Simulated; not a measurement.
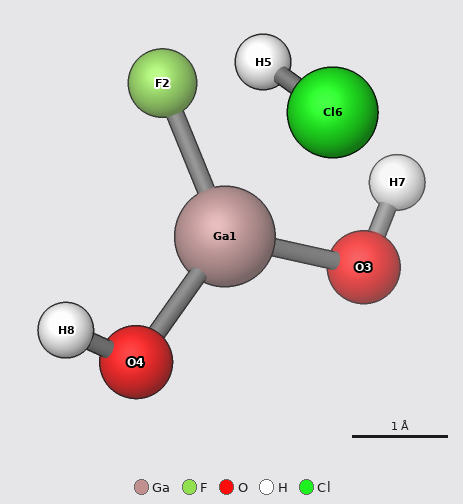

The structure as given in the input (ball-and-stick view, seen at a tilt; atoms are numbered from 1 in the order of the input). Sticks mark near contacts. Bond lengths as drawn: Cl–H 1.10 Å, F–Ga 1.74 Å, Ga–O 1.79 to 1.80 Å and H–O 0.95 to 1.00 Å.

# Geometry relaxation of GaH$_{3}$ClO$_{2}$F

- system: GaH$_{3}$ClO$_{2}$F
- method: RKS PBE0-D4/def2-TZVP

The geometry is a transition state displaced along its imaginary mode. The reaction was set up to form Ga1–Cl6 and F2–H5 and to break Ga1–F2 and H5–Cl6 (atoms counted from 1 in the order of the input); sticks are drawn by distance alone. Figures and captions count atoms from 1; the log counts them from 0 in places.

## Input file
```yaml
crystal:
  periodic: [false, false, false]
  atoms:
    - {symbol: Ga, position_ang: [-0.539799, 0.083627, 0.153878]}
    - {symbol: F, position_ang: [0.404479, 1.526494, -0.103389]}
    - {symbol: O, position_ang: [-1.487337, -0.588914, -1.223597]}
    - {symbol: O, position_ang: [-0.742444, -0.526118, 1.819389]}
    - {symbol: H, position_ang: [1.752979, 0.372494, -0.476094]}
    - {symbol: Cl, position_ang: [1.981250, -0.706106, -0.547729]}
    - {symbol: H, position_ang: [-1.190748, -0.097064, -2.048052]}
    - {symbol: H, position_ang: [-0.178380, -0.064412, 2.425492]}
basis:
  gaussian: {orbitals: def2-TZVP}
hamiltonian: {xc: pbe0, dispersion: d4}
relax: {f_tol: 0.005, max_steps: 200}
```

Command:
```bash
dft run in.yaml --threads 8 --pin off --events-out ev --progress --plain --max-ram 19148MiB
```

## What the program printed
```
Functional definition: PBE0
  name "PBE0"
  cite "Adamo & Barone, J. Chem. Phys. 110, 6158 (1999) doi:10.1063/1.478522"
  cite "Perdew, Burke & Ernzerhof, Phys. Rev. Lett. 77, 3865 (1996) doi:10.1103/PhysRevLett.77.3865"
  parent pbe
  parameter a = 0.25
  parameter kappa = 0.804
  parameter beta = 0.06672455060314922
  exchange = (1 - a)*pbe_x(kappa = kappa, mu = beta*pi^2/3) + a*exact_x
  correlation = pbe_c(beta = beta)
1271 factors; their error is unknown
mean field evaluation 1: about -71736.4277 eV, gradient 8.7e1 eV
mean field evaluation 2: about -71705.3607 eV, gradient 1.6e2 eV
mean field evaluation 4: about -71747.7974 eV, gradient 1.0e1 eV
mean field evaluation 8: about -71747.9431 eV, gradient 2.1e-1 eV
mean field evaluation 16: about -71748.1842 eV, gradient 4.2e-4 eV
mean field -71748.18423190 eV, -2636.6971378564 hartree, gradient 5.5e-5 eV, S^2 0.000000; 0 other end points of the search recorded, 0 dependent functions left out
the calculation of the forces begins
reference -71748.18426072 eV, -2636.6971389155 hartree; 38, 38 occupied and 158, 158 virtual orbitals, 1271 factors
relax step   1: F+E_penalty+E_count = -71748.33089297 eV  Δ(F+E_penalty+E_count) = +0.000e0 eV  max|allowed force component| = 9.757e0 eV/Å  Δτ_max = 0.0000 Å  (29 SCF iters, accepted)
these checks for a lower state are left out or cut short: starts, cluster_reference, orbital_swaps, neighbouring_geometries, increment
1271 factors; their error is unknown
mean field -71748.98818026 eV, -2636.7266824138 hartree, gradient 1.8e-5 eV, S^2 0.000000; 0 other end points of the search recorded, 0 dependent functions left out
the calculation of the forces begins
reference -71748.98820952 eV, -2636.7266834890 hartree; 38, 38 occupied and 158, 158 virtual orbitals, 1271 factors
relax step   2: F+E_penalty+E_count = -71749.13183544 eV  Δ(F+E_penalty+E_count) = -8.009e-1 eV  max|allowed force component| = 3.094e0 eV/Å  Δτ_max = 0.1919 Å  (31 SCF iters, accepted)
these checks for a lower state are left out or cut short: starts, cluster_reference, orbital_swaps, neighbouring_geometries, increment
1271 factors; their error is unknown
mean field evaluation 32: about -71749.0831 eV, gradient 1.4e-5 eV
mean field -71749.08314570 eV, -2636.7301723292 hartree, gradient 1.4e-5 eV, S^2 0.000000; 0 other end points of the search recorded, 0 dependent functions left out
the calculation of the forces begins
reference -71749.08317489 eV, -2636.7301734020 hartree; 38, 38 occupied and 158, 158 virtual orbitals, 1271 factors
relax step   3: F+E_penalty+E_count = -71749.22821417 eV  Δ(F+E_penalty+E_count) = -9.638e-2 eV  max|allowed force component| = 2.051e0 eV/Å  Δτ_max = 0.0953 Å  (30 SCF iters, accepted)
these checks for a lower state are left out or cut short: starts, cluster_reference, orbital_swaps, neighbouring_geometries, increment
1271 factors; their error is unknown
mean field -71749.08846914 eV, -2636.7303679621 hartree, gradient 1.5e-5 eV, S^2 0.000000; 0 other end points of the search recorded, 0 dependent functions left out
the calculation of the forces begins
reference -71749.08849851 eV, -2636.7303690412 hartree; 38, 38 occupied and 158, 158 virtual orbitals, 1271 factors
relax step   4: F+E_penalty+E_count = -71749.23492038 eV  Δ(F+E_penalty+E_count) = -6.706e-3 eV  max|allowed force component| = 8.307e-1 eV/Å  Δτ_max = 0.1965 Å  (38 SCF iters, accepted)
these checks for a lower state are left out or cut short: starts, cluster_reference, orbital_swaps, neighbouring_geometries, increment
1271 factors; their error is unknown
mean field -71749.12493964 eV, -2636.7317082282 hartree, gradient 1.5e-5 eV, S^2 0.000000; 0 other end points of the search recorded, 0 dependent functions left out
the calculation of the forces begins
reference -71749.12496922 eV, -2636.7317093153 hartree; 38, 38 occupied and 158, 158 virtual orbitals, 1271 factors
relax step   5: F+E_penalty+E_count = -71749.27024776 eV  Δ(F+E_penalty+E_count) = -3.533e-2 eV  max|allowed force component| = 4.152e-1 eV/Å  Δτ_max = 0.1054 Å  (31 SCF iters, accepted)
these checks for a lower state are left out or cut short: starts, cluster_reference, orbital_swaps, neighbouring_geometries, increment
1271 factors; their error is unknown
mean field -71749.14123586 eV, -2636.7323071030 hartree, gradient 1.5e-5 eV, S^2 0.000000; 0 other end points of the search recorded, 0 dependent functions left out
the calculation of the forces begins
reference -71749.14126532 eV, -2636.7323081859 hartree; 38, 38 occupied and 158, 158 virtual orbitals, 1271 factors
relax step   6: F+E_penalty+E_count = -71749.28672607 eV  Δ(F+E_penalty+E_count) = -1.648e-2 eV  max|allowed force component| = 3.801e-2 eV/Å  Δτ_max = 0.0825 Å  (32 SCF iters, accepted)
these checks for a lower state are left out or cut short: starts, cluster_reference, orbital_swaps, neighbouring_geometries, increment
1271 factors; their error is unknown
mean field -71749.14421498 eV, -2636.7324165839 hartree, gradient 1.5e-5 eV, S^2 0.000000; 0 other end points of the search recorded, 0 dependent functions left out
the calculation of the forces begins
reference -71749.14424438 eV, -2636.7324176644 hartree; 38, 38 occupied and 158, 158 virtual orbitals, 1271 factors
relax step   7: F+E_penalty+E_count = -71749.28965456 eV  Δ(F+E_penalty+E_count) = -2.928e-3 eV  max|allowed force component| = 4.667e-2 eV/Å  Δτ_max = 0.0633 Å  (31 SCF iters, accepted)
these checks for a lower state are left out or cut short: starts, cluster_reference, orbital_swaps, neighbouring_geometries, increment
1271 factors; their error is unknown
mean field evaluation 64: about -71748.9060 eV, gradient 2.6e-2 eV
mean field -71749.14516585 eV, -2636.7324515278 hartree, gradient 1.5e-5 eV, S^2 0.000000; 0 other end points of the search recorded, 0 dependent functions left out
the calculation of the forces begins
reference -71749.14519520 eV, -2636.7324526061 hartree; 38, 38 occupied and 158, 158 virtual orbitals, 1271 factors
relax step   8: F+E_penalty+E_count = -71749.29081303 eV  Δ(F+E_penalty+E_count) = -1.158e-3 eV  max|allowed force component| = 4.472e-2 eV/Å  Δτ_max = 0.0749 Å  (32 SCF iters, accepted)
these checks for a lower state are left out or cut short: starts, cluster_reference, orbital_swaps, neighbouring_geometries, increment
1271 factors; their error is unknown
mean field -71749.14514494 eV, -2636.7324507591 hartree, gradient 1.4e-5 eV, S^2 0.000000; 0 other end points of the search recorded, 0 dependent functions left out
the calculation of the forces begins
reference -71749.14517424 eV, -2636.7324518360 hartree; 38, 38 occupied and 158, 158 virtual orbitals, 1271 factors
relax step   9: F+E_penalty+E_count = -71749.29091640 eV  Δ(F+E_penalty+E_count) = -1.034e-4 eV  max|allowed force component| = 3.827e-2 eV/Å  Δτ_max = 0.0179 Å  (32 SCF iters, accepted)
these checks for a lower state are left out or cut short: starts, cluster_reference, orbital_swaps, neighbouring_geometries, increment
1271 factors; their error is unknown
mean field -71749.14523786 eV, -2636.7324541740 hartree, gradient 1.4e-5 eV, S^2 0.000000; 0 other end points of the search recorded, 0 dependent functions left out
the calculation of the forces begins
reference -71749.14526715 eV, -2636.7324552504 hartree; 38, 38 occupied and 158, 158 virtual orbitals, 1271 factors
relax step  10: F+E_penalty+E_count = -71749.29106347 eV  Δ(F+E_penalty+E_count) = -1.471e-4 eV  max|allowed force component| = 5.977e-3 eV/Å  Δτ_max = 0.0058 Å  (32 SCF iters, accepted)
these checks for a lower state are left out or cut short: starts, cluster_reference, orbital_swaps, neighbouring_geometries, increment
1271 factors; their error is unknown
mean field -71749.14516918 eV, -2636.7324516502 hartree, gradient 1.4e-5 eV, S^2 0.000000; 0 other end points of the search recorded, 0 dependent functions left out
the calculation of the forces begins
reference -71749.14519847 eV, -2636.7324527265 hartree; 38, 38 occupied and 158, 158 virtual orbitals, 1271 factors
relax step  11: F+E_penalty+E_count = -71749.29108816 eV  Δ(F+E_penalty+E_count) = -2.470e-5 eV  max|allowed force component| = 1.537e-3 eV/Å  Δτ_max = 0.0041 Å  (34 SCF iters, accepted)
1271 factors; their error is unknown
mean field evaluation 96: about -71748.7653 eV, gradient 1.0e1 eV
```

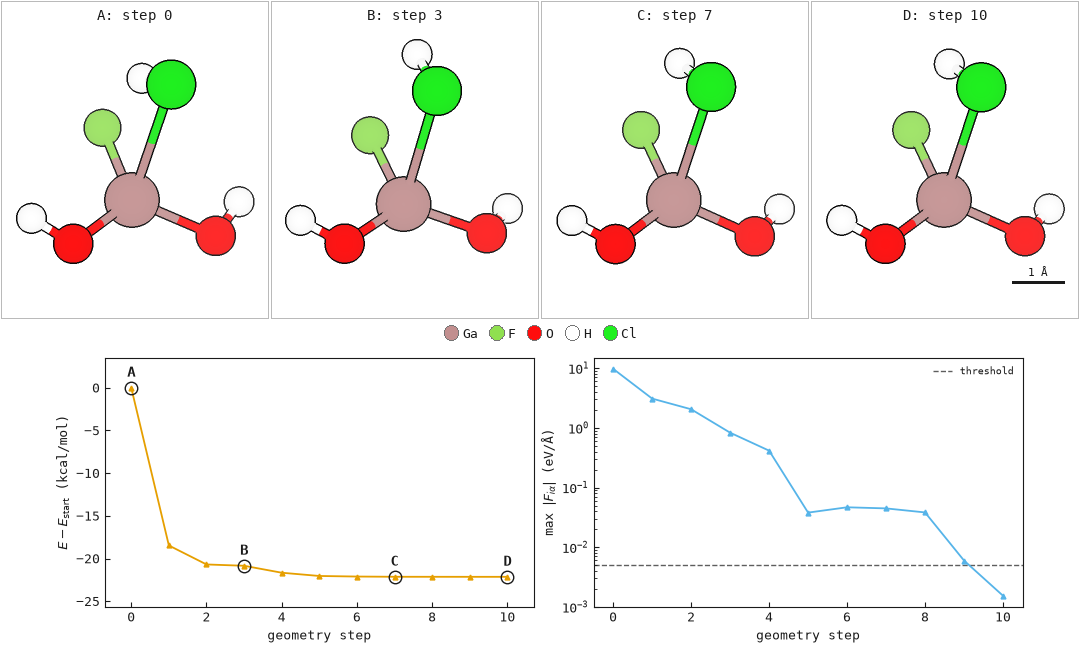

Frames of the relaxation (ball-and-stick view, seen at a tilt) above the curves, on which the letters mark them (the first geometry is step 0 here and step 1 in the log).

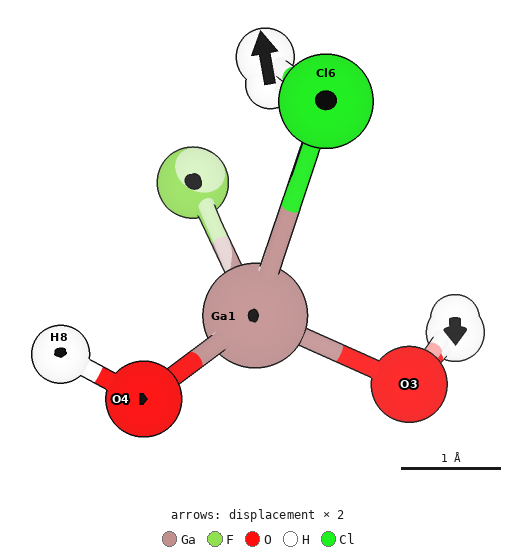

Start (faint) and end (solid) with the displacements as black arrows, magnified 2 times (ball-and-stick view, seen at a tilt). The two geometries are laid on each other by the best rigid fit. The energy falls by 22.1 kcal/mol in 10 geometry steps. The largest force component goes from 9.8 to 0.0015 eV/Å. The largest move after the best rigid fit is that of H5, 0.28 Å. Largest moves by element: H 0.28 Å, Cl 0.13 Å, F 0.09 Å, Ga 0.05 Å, O 0.04 Å. Among the contacts that change: H5–Cl6 1.105 → 1.294 Å, O3–H7 1.005 → 0.960 Å, Ga1–F2 1.743 → 1.785 Å, Ga1–O3 1.802 → 1.766 Å. Among the angles that change: Ga1–Cl6–H5 60.7° → 73.2°, Ga1–O3–H7 106.8° → 112.8°, F2–Ga1–Cl6 72.6° → 78.1°. (Atoms are counted from 1 in the order of the input.)

```
mean field -71749.14516918 eV, -2636.7324516502 hartree, gradient 6.0e-5 eV, S^2 0.000000; 1 other end points of the search recorded, 0 dependent functions left out
the calculation of the forces begins
reference -71749.14519847 eV, -2636.7324527265 hartree; 38, 38 occupied and 158, 158 virtual orbitals, 1271 factors
Total energy: -71749.29111745 eV, -2636.7378151501 hartree
Atom 0 at    -0.530048     0.040242     0.132873 Å, force    -0.001262    -0.000862     0.000248 eV/Å
Atom 1 at     0.337328     1.583365    -0.100333 Å, force     0.000766     0.001537    -0.000113 eV/Å
Atom 2 at    -1.496870    -0.575965    -1.210418 Å, force     0.000046    -0.000414    -0.000838 eV/Å
Atom 3 at    -0.743654    -0.546830     1.784727 Å, force     0.000625    -0.000329     0.000620 eV/Å
Atom 4 at     2.009296     0.478433    -0.509856 Å, force     0.000363    -0.001119    -0.000143 eV/Å
Atom 5 at     1.979983    -0.815365    -0.489949 Å, force    -0.000165     0.000894     0.000083 eV/Å
Atom 6 at    -1.338225    -0.103481    -2.030568 Å, force    -0.000040     0.000153     0.000434 eV/Å
Atom 7 at    -0.217810    -0.060398     2.423421 Å, force    -0.000334     0.000142    -0.000291 eV/Å
Dipole moment:     0.455242     0.195610    -0.116341 e Å
```

## Trajectory as extended XYZ (Å, eV, eV/Å), 11 frames, from step=1 to step=11
```
8
Properties=species:S:1:pos:R:3:forces:R:3 step=1 energy=-71748.33089
Ga   -0.5398    0.0836    0.1539   -1.1127  -1.4803   0.0852
F     0.4045    1.5265   -0.1034    0.1652   1.0577  -0.0528
O    -1.4873   -0.5889   -1.2236    1.0354   1.4115  -0.9849
O    -0.7424   -0.5261    1.8194   -0.3430  -0.0785  -0.9024
H     1.7530    0.3725   -0.4761   -1.5336   9.5416   0.4985
Cl    1.9812   -0.7061   -0.5477    2.0809  -9.7567  -0.6310
H    -1.1907   -0.0971   -2.0481   -0.6763  -1.0122   1.4907
H    -0.1784   -0.0644    2.4255    0.3840   0.3169   0.4966
8
Properties=species:S:1:pos:R:3:forces:R:3 step=2 energy=-71749.13183
Ga   -0.5178    0.0224    0.1404   -0.7581  -0.5437   0.0608
F     0.3571    1.5377   -0.0969    0.1974   0.3347  -0.0671
O    -1.5413   -0.5605   -1.2067    0.6573   0.5022  -0.1516
O    -0.7879   -0.5264    1.8092    0.0882   0.0075  -0.3655
H     1.9258    0.4398   -0.5250   -0.2128   3.0937  -0.0077
Cl    2.0721   -0.7635   -0.5340    0.2473  -3.0884   0.0049
H    -1.2747   -0.0951   -2.0191   -0.2722  -0.3467   0.4227
H    -0.2333   -0.0545    2.4320    0.0529   0.0406   0.1034
8
Properties=species:S:1:pos:R:3:forces:R:3 step=3 energy=-71749.22821
Ga   -0.5660    0.0212    0.1517    0.0739   0.0259  -0.0016
F     0.3098    1.5532   -0.0887   -0.0243   0.0978  -0.0013
O    -1.4825   -0.5788   -1.2340   -0.0088  -0.0022   0.0195
O    -0.7523   -0.5457    1.8139   -0.0799  -0.0804  -0.1049
H     2.0108    0.4421   -0.5681    0.0173   2.0081  -0.1213
Cl    2.0151   -0.7893   -0.4828   -0.0089  -2.0512   0.1308
H    -1.3096   -0.0631   -2.0265   -0.0120  -0.0396   0.0465
H    -0.2252   -0.0396    2.4344    0.0427   0.0415   0.0323
8
Properties=species:S:1:pos:R:3:forces:R:3 step=4 energy=-71749.23492
Ga   -0.6020    0.0184    0.1606    0.6632   0.6439  -0.0166
F     0.2282    1.5948   -0.0678   -0.2179  -0.1860   0.0473
O    -1.4374   -0.5911   -1.2525   -0.3476  -0.2602  -0.2247
O    -0.7246   -0.5733    1.8122   -0.1293  -0.1051   0.2008
H     2.1752    0.4445   -0.6757   -0.2627  -0.8307   0.2612
Cl    1.9390   -0.8192   -0.3839    0.2728   0.7340  -0.2482
H    -1.3509   -0.0360   -2.0304    0.0545   0.0286   0.0763
H    -0.2276   -0.0382    2.4373   -0.0330  -0.0245  -0.0961
8
Properties=species:S:1:pos:R:3:forces:R:3 step=5 energy=-71749.27025
Ga   -0.5312    0.0687    0.1375   -0.4152  -0.3977   0.0846
F     0.1826    1.6663   -0.0622    0.2714   0.2009  -0.0717
O    -1.4732   -0.5927   -1.2148    0.1463   0.0654   0.0970
O    -0.7382   -0.5604    1.7840    0.0925   0.0524  -0.1375
H     2.1509    0.4157   -0.5773    0.0505   0.1332  -0.0106
Cl    1.9656   -0.8503   -0.4678   -0.0831  -0.0227   0.0197
H    -1.3349   -0.0873   -2.0193   -0.0369  -0.0179  -0.0209
H    -0.2215   -0.0599    2.4198   -0.0256  -0.0135   0.0394
8
Properties=species:S:1:pos:R:3:forces:R:3 step=6 energy=-71749.28673
Ga   -0.5518    0.0567    0.1394    0.0015  -0.0339  -0.0094
F     0.2518    1.6258   -0.0816    0.0354   0.0099  -0.0069
O    -1.4845   -0.5945   -1.2142    0.0031   0.0098   0.0170
O    -0.7358   -0.5640    1.7843   -0.0011   0.0075  -0.0093
H     2.1502    0.4458   -0.5527   -0.0230   0.0380   0.0071
Cl    1.9646   -0.8262   -0.4806   -0.0069  -0.0203   0.0012
H    -1.3574   -0.0902   -2.0208   -0.0054  -0.0062  -0.0060
H    -0.2372   -0.0535    2.4262   -0.0037  -0.0047   0.0062
8
Properties=species:S:1:pos:R:3:forces:R:3 step=7 energy=-71749.28966
Ga   -0.5447    0.0531    0.1369    0.0127  -0.0207  -0.0055
F     0.2983    1.6039   -0.0920    0.0136   0.0122  -0.0028
O    -1.4970   -0.5835   -1.2083   -0.0008  -0.0061   0.0163
O    -0.7466   -0.5539    1.7838   -0.0048  -0.0049  -0.0096
H     2.0928    0.4649   -0.5344   -0.0161   0.0467   0.0047
Cl    1.9797   -0.8184   -0.4869   -0.0122  -0.0429   0.0028
H    -1.3519   -0.1030   -2.0259    0.0023   0.0083  -0.0128
H    -0.2305   -0.0632    2.4268    0.0054   0.0074   0.0069
8
Properties=species:S:1:pos:R:3:forces:R:3 step=8 energy=-71749.29081
Ga   -0.5342    0.0492    0.1339    0.0183  -0.0039   0.0008
F     0.3371    1.5893   -0.1004   -0.0049  -0.0123  -0.0006
O    -1.5010   -0.5737   -1.2057   -0.0015   0.0027  -0.0182
O    -0.7496   -0.5456    1.7825    0.0055   0.0045   0.0123
H     2.0211    0.4784   -0.5175   -0.0024  -0.0382   0.0042
Cl    1.9875   -0.8158   -0.4873   -0.0128   0.0447  -0.0007
H    -1.3414   -0.1116   -2.0317    0.0015   0.0011   0.0124
H    -0.2195   -0.0703    2.4261   -0.0036   0.0015  -0.0104
8
Properties=species:S:1:pos:R:3:forces:R:3 step=9 energy=-71749.29092
Ga   -0.5324    0.0454    0.1331    0.0058  -0.0155  -0.0029
F     0.3402    1.5840   -0.1032    0.0051   0.0130   0.0039
O    -1.4994   -0.5745   -1.2076   -0.0098  -0.0043  -0.0120
O    -0.7468   -0.5442    1.7834    0.0006  -0.0024   0.0096
H     2.0103    0.4784   -0.5031    0.0034   0.0383  -0.0058
Cl    1.9849   -0.8143   -0.4959   -0.0084  -0.0359   0.0069
H    -1.3398   -0.1093   -2.0316    0.0029   0.0030   0.0047
H    -0.2171   -0.0655    2.4248    0.0003   0.0038  -0.0044
8
Properties=species:S:1:pos:R:3:forces:R:3 step=10 energy=-71749.29106
Ga   -0.5316    0.0414    0.1330    0.0042  -0.0058  -0.0011
F     0.3386    1.5826   -0.1008    0.0016   0.0047  -0.0003
O    -1.4981   -0.5754   -1.2099   -0.0020  -0.0014  -0.0022
O    -0.7447   -0.5461    1.7846   -0.0007  -0.0017   0.0030
H     2.0085    0.4786   -0.5086    0.0014   0.0009  -0.0009
Cl    1.9839   -0.8153   -0.4912   -0.0060   0.0008   0.0019
H    -1.3390   -0.1045   -2.0308    0.0009   0.0012   0.0000
H    -0.2177   -0.0613    2.4235    0.0006   0.0012  -0.0004
8
Properties=species:S:1:pos:R:3:forces:R:3 step=11 energy=-71749.29109
Ga   -0.5300    0.0402    0.1329   -0.0013  -0.0009   0.0002
F     0.3373    1.5834   -0.1003    0.0008   0.0015  -0.0001
O    -1.4969   -0.5760   -1.2104    0.0000  -0.0004  -0.0008
O    -0.7437   -0.5468    1.7847    0.0006  -0.0003   0.0006
H     2.0093    0.4784   -0.5099    0.0004  -0.0011  -0.0001
Cl    1.9800   -0.8154   -0.4899   -0.0002   0.0009   0.0001
H    -1.3382   -0.1035   -2.0306    0.0000   0.0002   0.0004
H    -0.2178   -0.0604    2.4234   -0.0003   0.0001  -0.0003
```

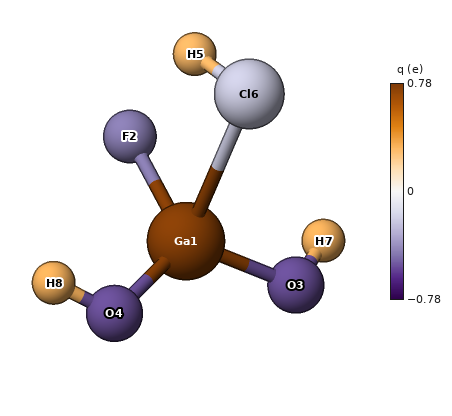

Mulliken charges, as the colour of each atom (ball-and-stick view, seen at a tilt; atoms are numbered from 1 in the order of the input; Mulliken charges depend strongly on the basis). By element: Ga +0.74, F −0.43, O −0.53, H +0.30 to +0.32 and Cl −0.19 e.

## Key numbers

```tsv
quantity	value
outcome	converged
total energy	−71749.2911 eV
mean-field energy	−71749.1452 eV
dispersion energy	−0.1459 eV
SCF solution under orbital rotations	stable
largest force (length of the vector) at the end	0.002 eV/Å
dipole moment	2.44 D
hardware	8 threads of Intel Xeon, 31 GiB of memory available, shared host
wall time	14 s (CPU time 88 s)
peak memory	0.61 GiB
```
